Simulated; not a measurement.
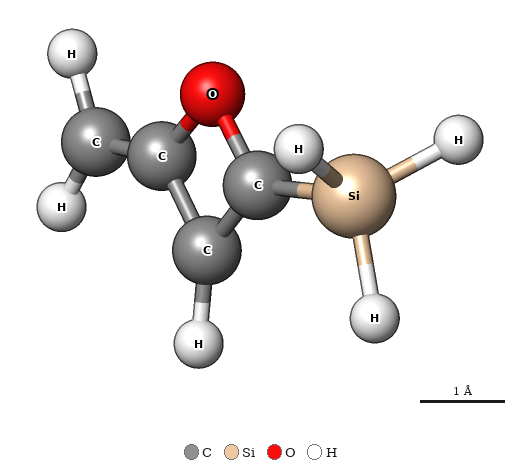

*The structure as given in the input (ball-and-stick view, seen at a tilt).*

Bond lengths as drawn: C–C 1.32 to 1.39 Å, C–H 1.03 to 1.13 Å, C–O 1.30 to 1.36 Å, C–Si 1.85 Å and H–Si 1.44 to 1.51 Å.

C$_{4}$H$_{6}$OSi: geometry relaxation

System: C$_{4}$H$_{6}$OSi, SMILES C=C1C=C([SiH3])O1.
Method: RKS PBE-D4/def2-SVP.

The geometry: force-field start. Figures and captions count atoms from 1; the log counts them from 0 in places.

### The program's output
```
Functional definition: PBE
  name "PBE"
  cite "Perdew, Burke & Ernzerhof, Phys. Rev. Lett. 77, 3865 (1996) doi:10.1103/PhysRevLett.77.3865"
  parent pbe
  parameter kappa = 0.804
  parameter beta = 0.06672455060314922
  exchange = pbe_x(kappa = kappa, mu = beta*pi^2/3)
  correlation = pbe_c(beta = beta)
1319 factors; their error is unknown
mean field evaluation 1: about -14138.6299 eV, gradient 5.9e1 eV
mean field evaluation 2: about -14125.3297 eV, gradient 8.9e1 eV
mean field evaluation 4: about -14147.4004 eV, gradient 1.3e1 eV
mean field evaluation 8: about -14147.8214 eV, gradient 2.1e-1 eV
mean field evaluation 16: about -14147.7356 eV, gradient 2.6e-3 eV
mean field -14147.73561118 eV, -519.9196940311 hartree, gradient 3.9e-5 eV, S^2 0.000000; 0 other end points of the search recorded, 0 dependent functions left out
the calculation of the forces begins
reference -14147.73564858 eV, -519.9196954055 hartree; 26, 26 occupied and 92, 92 virtual orbitals, 1319 factors
relax step   1: F+E_penalty+E_count = -14148.00072280 eV  Δ(F+E_penalty+E_count) = +0.000e0 eV  max|allowed force component| = 6.421e0 eV/Å  Δτ_max = 0.0000 Å  (31 SCF iters, accepted)
these checks for a lower state are left out or cut short: starts, cluster_reference, orbital_swaps, neighbouring_geometries, increment
1319 factors; their error is unknown
mean field -14148.59746625 eV, -519.9513666207 hartree, gradient 2.2e-5 eV, S^2 0.000000; 0 other end points of the search recorded, 0 dependent functions left out
the calculation of the forces begins
reference -14148.59750416 eV, -519.9513680140 hartree; 26, 26 occupied and 92, 92 virtual orbitals, 1319 factors
relax step   2: F+E_penalty+E_count = -14148.86216924 eV  Δ(F+E_penalty+E_count) = -8.614e-1 eV  max|allowed force component| = 2.184e0 eV/Å  Δτ_max = 0.0783 Å  (33 SCF iters, accepted)
these checks for a lower state are left out or cut short: starts, cluster_reference, orbital_swaps, neighbouring_geometries, increment
1319 factors; their error is unknown
mean field evaluation 32: about -14148.7814 eV, gradient 2.1e-3 eV
mean field -14148.78139777 eV, -519.9581259796 hartree, gradient 2.1e-5 eV, S^2 0.000000; 0 other end points of the search recorded, 0 dependent functions left out
the calculation of the forces begins
reference -14148.78143599 eV, -519.9581273839 hartree; 26, 26 occupied and 92, 92 virtual orbitals, 1319 factors
relax step   3: F+E_penalty+E_count = -14149.04517948 eV  Δ(F+E_penalty+E_count) = -1.830e-1 eV  max|allowed force component| = 8.763e-1 eV/Å  Δτ_max = 0.0710 Å  (32 SCF iters, accepted)
these checks for a lower state are left out or cut short: starts, cluster_reference, orbital_swaps, neighbouring_geometries, increment
1319 factors; their error is unknown
mean field -14148.80325348 eV, -519.9589291621 hartree, gradient 1.6e-5 eV, S^2 0.000000; 0 other end points of the search recorded, 0 dependent functions left out
the calculation of the forces begins
reference -14148.80329169 eV, -519.9589305663 hartree; 26, 26 occupied and 92, 92 virtual orbitals, 1319 factors
relax step   4: F+E_penalty+E_count = -14149.06761237 eV  Δ(F+E_penalty+E_count) = -2.243e-2 eV  max|allowed force component| = 3.677e-1 eV/Å  Δτ_max = 0.0453 Å  (34 SCF iters, accepted)
these checks for a lower state are left out or cut short: starts, cluster_reference, orbital_swaps, neighbouring_geometries, increment
1319 factors; their error is unknown
mean field -14148.81188308 eV, -519.9592462941 hartree, gradient 1.6e-5 eV, S^2 0.000000; 0 other end points of the search recorded, 0 dependent functions left out
the calculation of the forces begins
reference -14148.81192134 eV, -519.9592477000 hartree; 26, 26 occupied and 92, 92 virtual orbitals, 1319 factors
relax step   5: F+E_penalty+E_count = -14149.07631754 eV  Δ(F+E_penalty+E_count) = -8.705e-3 eV  max|allowed force component| = 1.249e-1 eV/Å  Δτ_max = 0.0558 Å  (34 SCF iters, accepted)
these checks for a lower state are left out or cut short: starts, cluster_reference, orbital_swaps, neighbouring_geometries, increment
1319 factors; their error is unknown
mean field -14148.81410455 eV, -519.9593279316 hartree, gradient 1.5e-5 eV, S^2 0.000000; 0 other end points of the search recorded, 0 dependent functions left out
the calculation of the forces begins
reference -14148.81414282 eV, -519.9593293378 hartree; 26, 26 occupied and 92, 92 virtual orbitals, 1319 factors
relax step   6: F+E_penalty+E_count = -14149.07854429 eV  Δ(F+E_penalty+E_count) = -2.227e-3 eV  max|allowed force component| = 5.300e-2 eV/Å  Δτ_max = 0.0246 Å  (34 SCF iters, accepted)
these checks for a lower state are left out or cut short: starts, cluster_reference, orbital_swaps, neighbouring_geometries, increment
1319 factors; their error is unknown
mean field -14148.81482645 eV, -519.9593544609 hartree, gradient 1.5e-5 eV, S^2 0.000000; 0 other end points of the search recorded, 0 dependent functions left out
the calculation of the forces begins
reference -14148.81486472 eV, -519.9593558675 hartree; 26, 26 occupied and 92, 92 virtual orbitals, 1319 factors
relax step   7: F+E_penalty+E_count = -14149.07913489 eV  Δ(F+E_penalty+E_count) = -5.906e-4 eV  max|allowed force component| = 3.497e-2 eV/Å  Δτ_max = 0.0075 Å  (35 SCF iters, accepted)
these checks for a lower state are left out or cut short: starts, cluster_reference, orbital_swaps, neighbouring_geometries, increment
1319 factors; their error is unknown
mean field evaluation 64: about -14148.9117 eV, gradient 1.6e-3 eV
mean field -14148.81507971 eV, -519.9593637682 hartree, gradient 1.4e-5 eV, S^2 0.000000; 0 other end points of the search recorded, 0 dependent functions left out
the calculation of the forces begins
reference -14148.81511800 eV, -519.9593651753 hartree; 26, 26 occupied and 92, 92 virtual orbitals, 1319 factors
relax step   8: F+E_penalty+E_count = -14149.07934886 eV  Δ(F+E_penalty+E_count) = -2.140e-4 eV  max|allowed force component| = 1.254e-2 eV/Å  Δτ_max = 0.0095 Å  (34 SCF iters, accepted)
```

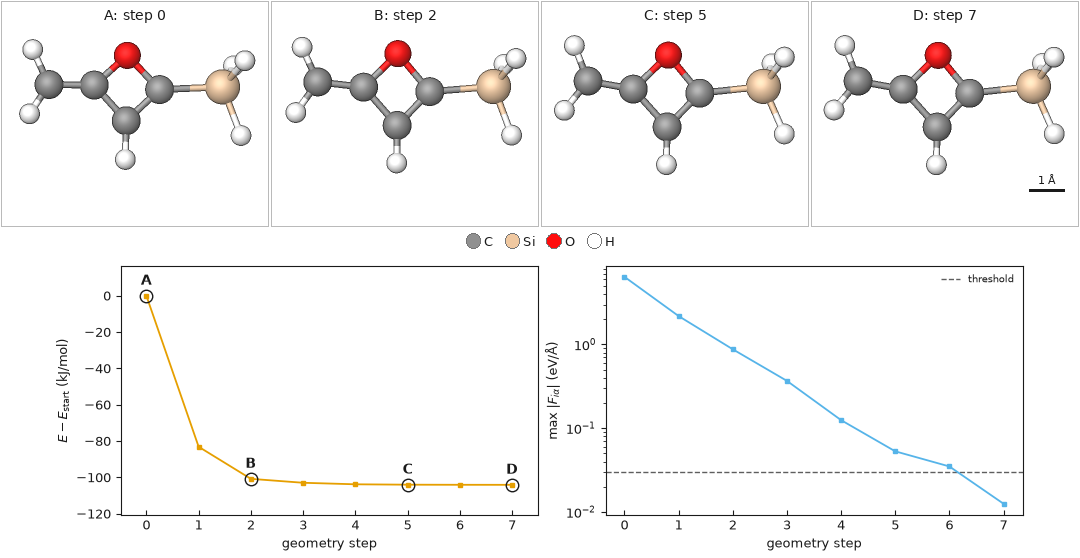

*Frames of the relaxation (ball-and-stick view, seen at a tilt) above the curves, on which the letters mark them (the first geometry is step 0 here and step 1 in the log).*

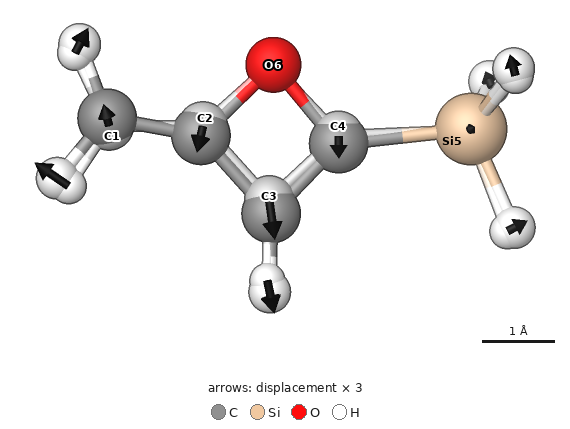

*Start (faint) and end (solid) with the displacements as black arrows, magnified 3 times (ball-and-stick view, seen at a tilt). The two geometries are laid on each other by the best rigid fit.*

After 7 geometry steps the energy has fallen by 104.1 kJ/mol. The largest force component goes from 6.4 to 0.013 eV/Å. H8 moves most after the best rigid fit: 0.19 Å. By element the largest moves are H 0.19 Å, C 0.19 Å, Si 0.04 Å, O 0.03 Å. Among the contacts that change: C2–O6 1.297 → 1.424 Å, C2–C3 1.388 → 1.469 Å, C1–H8 1.030 → 1.098 Å, C4–O6 1.362 → 1.427 Å. Among the angles that change: C1–C2–O6 137.8° → 126.0°, C1–C2–C3 132.6° → 142.1°, Si5–C4–O6 130.8° → 123.4°. (Atoms are counted from 1 in the order of the input.)

```
1319 factors; their error is unknown
mean field -14148.81507971 eV, -519.9593637682 hartree, gradient 2.0e-5 eV, S^2 0.000000; 1 other end points of the search recorded, 0 dependent functions left out
the calculation of the forces begins
reference -14148.81511800 eV, -519.9593651753 hartree; 26, 26 occupied and 92, 92 virtual orbitals, 1319 factors
Total energy: -14149.07938715 eV, -519.9690768874 hartree
Atom 0 at    -1.993754    -0.895001     1.611259 Å, force     0.002353    -0.000832     0.000102 eV/Å
Atom 1 at    -0.955787    -0.495478     0.864379 Å, force     0.012544     0.000799    -0.002881 eV/Å
Atom 2 at     0.504443    -0.612703     0.751014 Å, force    -0.011982    -0.005287     0.012037 eV/Å
Atom 3 at     0.393745     0.197949    -0.348852 Å, force     0.001062     0.003670    -0.001430 eV/Å
Atom 4 at     1.457534     1.004704    -1.667476 Å, force    -0.000150    -0.000180    -0.002025 eV/Å
Atom 5 at    -1.024641     0.344861    -0.283571 Å, force    -0.003863    -0.002411    -0.001861 eV/Å
Atom 6 at    -3.015352    -0.575312     1.361195 Å, force    -0.000937     0.001504    -0.000960 eV/Å
Atom 7 at    -1.828140    -1.546415     2.479853 Å, force     0.000473     0.001743    -0.002525 eV/Å
Atom 8 at     1.306096    -1.117157     1.297474 Å, force     0.002101     0.000035    -0.001497 eV/Å
Atom 9 at     1.057414     0.512513    -3.030229 Å, force    -0.001680     0.000449     0.000091 eV/Å
Atom 10 at     1.293358     2.498011    -1.622482 Å, force     0.000427     0.000597     0.000811 eV/Å
Atom 11 at     2.882084     0.629028    -1.378665 Å, force    -0.000347    -0.000089     0.000138 eV/Å
Dipole moment:     0.146099    -0.122979     0.141824 e Å
```

### Trajectory as extended XYZ (Å, eV, eV/Å), 8 frames, from step=1 to step=8
```
12
Properties=species:S:1:pos:R:3:forces:R:3 step=1 energy=-14148.00072
C    -1.9045   -0.9492    1.6244   -3.2527   2.0941  -2.0357
C    -1.0300   -0.4345    0.7797    0.1389  -2.3709   3.1247
C     0.3482   -0.5507    0.6670    6.4215  -2.8860   3.1396
C     0.3132    0.2506   -0.3955    1.7768   0.0976  -0.7222
Si    1.4509    0.9681   -1.6602    0.5903   0.5948   0.7475
O    -1.0395    0.3368   -0.2631   -5.6113   4.3475  -4.9459
H    -2.9681   -0.6489    1.4629    0.2823  -0.3740   0.3312
H    -1.6398   -1.5238    2.4377    0.8527  -1.5926   2.0306
H     1.1721   -1.0354    1.2680   -0.7333   0.3167  -0.5634
H     1.1323    0.5122   -2.9938   -0.2866  -0.3261  -1.0394
H     1.3865    2.4602   -1.5923   -0.0503   0.1888  -0.1074
H     2.8557    0.5596   -1.3009   -0.1282  -0.0899   0.0405
12
Properties=species:S:1:pos:R:3:forces:R:3 step=2 energy=-14148.86217
C    -1.9450   -0.9132    1.6417   -1.2277   0.7706  -1.0129
C    -1.0163   -0.4329    0.8036    0.4390  -1.4790   1.9203
C     0.4151   -0.5703    0.7028    2.1553  -0.6978   0.7787
C     0.3407    0.2385   -0.3900    0.5713  -0.2025   0.1081
Si    1.4629    0.9937   -1.6653    0.2244   0.2146   0.1399
O    -1.0555    0.3621   -0.2885   -2.1838   1.7650  -2.0177
H    -3.0077   -0.6626    1.4523    0.1552  -0.0984   0.2155
H    -1.6883   -1.5699    2.4605    0.2649  -0.3016   0.4103
H     1.2236   -1.0594    1.2766   -0.2859   0.1074  -0.2049
H     1.1226    0.5237   -3.0311   -0.0895  -0.1147  -0.3169
H     1.3784    2.4945   -1.6396    0.0010   0.0078   0.0061
H     2.8465    0.5410   -1.2891   -0.0243   0.0287  -0.0266
12
Properties=species:S:1:pos:R:3:forces:R:3 step=3 energy=-14149.04518
C    -1.9835   -0.9325    1.6073   -0.2189   0.4533  -0.1556
C    -0.9967   -0.4710    0.8189    0.2153  -0.5817   0.8763
C     0.4698   -0.5821    0.7361   -0.1961   0.1539  -0.4194
C     0.3597    0.2210   -0.3728    0.0576   0.0055   0.1826
Si    1.4631    1.0005   -1.6689    0.0348   0.0369  -0.0724
O    -1.0667    0.3644   -0.3003   -0.0784   0.1857  -0.3797
H    -3.0265   -0.5963    1.4694    0.1160  -0.1713  -0.0784
H    -1.7412   -1.5840    2.4578    0.0302   0.0034  -0.0368
H     1.2736   -1.0668    1.2914    0.0501  -0.0810   0.0440
H     1.1066    0.5142   -3.0494   -0.0038   0.0090   0.0580
H     1.3601    2.5009   -1.6430   -0.0226  -0.0171   0.0061
H     2.8587    0.5769   -1.3128    0.0157   0.0033  -0.0249
12
Properties=species:S:1:pos:R:3:forces:R:3 step=4 energy=-14149.06761
C    -1.9901   -0.9180    1.6062   -0.0167   0.2594  -0.0961
C    -0.9807   -0.4853    0.8344    0.1429  -0.2512   0.3677
C     0.4837   -0.6011    0.7381   -0.1225   0.1383  -0.1641
C     0.3793    0.2215   -0.3539   -0.0748  -0.0743   0.0247
Si    1.4558    1.0036   -1.6666    0.1400   0.0552  -0.0506
O    -1.0433    0.3607   -0.2963   -0.1040   0.0556  -0.0894
H    -3.0252   -0.5922    1.4243    0.0159  -0.0706  -0.0446
H    -1.7680   -1.5588    2.4693   -0.0153  -0.0418  -0.0112
H     1.2866   -1.0929    1.2884    0.0561  -0.0775   0.0544
H     1.0855    0.5111   -3.0398   -0.0171  -0.0043   0.0451
H     1.3319    2.5019   -1.6407   -0.0139  -0.0098   0.0040
H     2.8615    0.5945   -1.3296    0.0095   0.0211  -0.0399
12
Properties=species:S:1:pos:R:3:forces:R:3 step=5 energy=-14149.07632
C    -1.9953   -0.8897    1.6161    0.0397  -0.1249  -0.0636
C    -0.9658   -0.4870    0.8576    0.0583   0.0402   0.0593
C     0.4967   -0.6077    0.7476   -0.1100   0.0614  -0.0462
C     0.3908    0.2127   -0.3455   -0.0587  -0.0244   0.0558
Si    1.4616    1.0035   -1.6626    0.0420   0.0237  -0.0873
O    -1.0298    0.3649   -0.2823    0.0420  -0.0560   0.0354
H    -3.0275   -0.5911    1.3810    0.0365   0.0312   0.0123
H    -1.8048   -1.5696    2.4601   -0.0402   0.0781  -0.0135
H     1.2995   -1.1087    1.2934    0.0148  -0.0381   0.0201
H     1.0569    0.4970   -3.0205    0.0126   0.0125   0.0152
H     1.3086    2.4990   -1.6393   -0.0010  -0.0085   0.0100
H     2.8861    0.6217   -1.3716   -0.0361   0.0048   0.0026
12
Properties=species:S:1:pos:R:3:forces:R:3 step=6 energy=-14149.07854
C    -1.9962   -0.8967    1.6083    0.0315  -0.0411   0.0434
C    -0.9605   -0.4947    0.8596    0.0257   0.0530  -0.0391
C     0.5003   -0.6128    0.7482   -0.0106   0.0123   0.0284
C     0.3947    0.2092   -0.3432   -0.0506  -0.0302  -0.0005
Si    1.4598    1.0056   -1.6641    0.0270   0.0169  -0.0292
O    -1.0250    0.3560   -0.2828    0.0123  -0.0341   0.0354
H    -3.0225   -0.5811    1.3714    0.0213   0.0065  -0.0074
H    -1.8150   -1.5514    2.4731   -0.0360   0.0188  -0.0337
H     1.3025   -1.1185    1.2930   -0.0084  -0.0081   0.0008
H     1.0549    0.5008   -3.0211    0.0047   0.0054  -0.0003
H     1.2989    2.4998   -1.6337    0.0015  -0.0037   0.0032
H     2.8851    0.6289   -1.3748   -0.0186   0.0043  -0.0009
12
Properties=species:S:1:pos:R:3:forces:R:3 step=7 energy=-14149.07913
C    -1.9947   -0.8964    1.6089    0.0081  -0.0225   0.0350
C    -0.9575   -0.4943    0.8628    0.0066   0.0195  -0.0251
C     0.5024   -0.6126    0.7508    0.0166   0.0017   0.0201
C     0.3950    0.2054   -0.3439   -0.0242  -0.0166  -0.0205
Si    1.4579    1.0054   -1.6669    0.0118   0.0059   0.0046
O    -1.0240    0.3518   -0.2814    0.0023  -0.0041   0.0167
H    -3.0184   -0.5770    1.3669    0.0079   0.0029  -0.0094
H    -1.8224   -1.5515    2.4743   -0.0152   0.0097  -0.0149
H     1.3039   -1.1199    1.2957   -0.0105   0.0034  -0.0050
H     1.0568    0.5050   -3.0264   -0.0025   0.0000   0.0001
H     1.2960    2.4993   -1.6314   -0.0014  -0.0010   0.0017
H     2.8820    0.6298   -1.3755    0.0005   0.0011  -0.0033
12
Properties=species:S:1:pos:R:3:forces:R:3 step=8 energy=-14149.07935
C    -1.9938   -0.8950    1.6113    0.0024  -0.0008   0.0001
C    -0.9558   -0.4955    0.8644    0.0125   0.0008  -0.0029
C     0.5044   -0.6127    0.7510   -0.0120  -0.0053   0.0120
C     0.3937    0.1979   -0.3489    0.0011   0.0037  -0.0014
Si    1.4575    1.0047   -1.6675   -0.0001  -0.0002  -0.0020
O    -1.0246    0.3449   -0.2836   -0.0039  -0.0024  -0.0019
H    -3.0154   -0.5753    1.3612   -0.0009   0.0015  -0.0010
H    -1.8281   -1.5464    2.4799    0.0005   0.0017  -0.0025
H     1.3061   -1.1172    1.2975    0.0021   0.0000  -0.0015
H     1.0574    0.5125   -3.0302   -0.0017   0.0004   0.0001
H     1.2934    2.4980   -1.6225    0.0004   0.0006   0.0008
H     2.8821    0.6290   -1.3787   -0.0003  -0.0001   0.0001
```

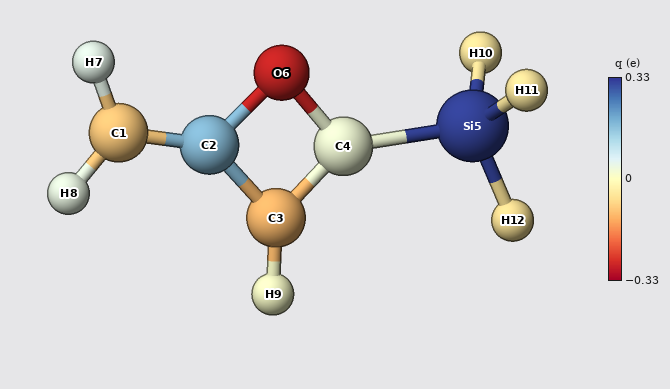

*Mulliken charges, as the colour of each atom (ball-and-stick view, seen at a tilt; atoms are numbered from 1 in the order of the input).*

By element: C −0.11 to +0.17, Si +0.31, O −0.28 and H −0.05 to +0.05 e.

The run was set up as follows.

### Input file
```yaml
crystal:
  periodic: [false, false, false]
  atoms:
    - {symbol: C, position_ang: [-1.904500, -0.949200, 1.624400]}
    - {symbol: C, position_ang: [-1.030000, -0.434500, 0.779700]}
    - {symbol: C, position_ang: [0.348200, -0.550700, 0.667000]}
    - {symbol: C, position_ang: [0.313200, 0.250600, -0.395500]}
    - {symbol: Si, position_ang: [1.450900, 0.968100, -1.660200]}
    - {symbol: O, position_ang: [-1.039500, 0.336800, -0.263100]}
    - {symbol: H, position_ang: [-2.968100, -0.648900, 1.462900]}
    - {symbol: H, position_ang: [-1.639800, -1.523800, 2.437700]}
    - {symbol: H, position_ang: [1.172100, -1.035400, 1.268000]}
    - {symbol: H, position_ang: [1.132300, 0.512200, -2.993800]}
    - {symbol: H, position_ang: [1.386500, 2.460200, -1.592300]}
    - {symbol: H, position_ang: [2.855700, 0.559600, -1.300900]}
basis:
  gaussian: {orbitals: def2-SVP}
hamiltonian: {xc: pbe, dispersion: d4}
relax: {f_tol: 0.03, max_steps: 200}
```

Command:
```bash
dft run in.yaml --threads 4 --pin off --events-out ev --progress --plain --max-ram 10444MiB
```

### Results in brief

| quantity | value |
| --- | --- |
| outcome | converged |
| total energy | −14149.0794 eV |
| mean-field energy | −14148.8151 eV |
| dispersion energy | −0.2643 eV |
| SCF solution under orbital rotations | stable |
| largest force (length of the vector) at the end | 0.018 eV/Å |
| dipole moment | 1.14 D |
| hardware | 4 threads of Arm Neoverse V1, 23 GiB of memory available, shared host |
| wall time | 13 s (CPU time 47 s) |
| peak memory | 0.16 GiB |
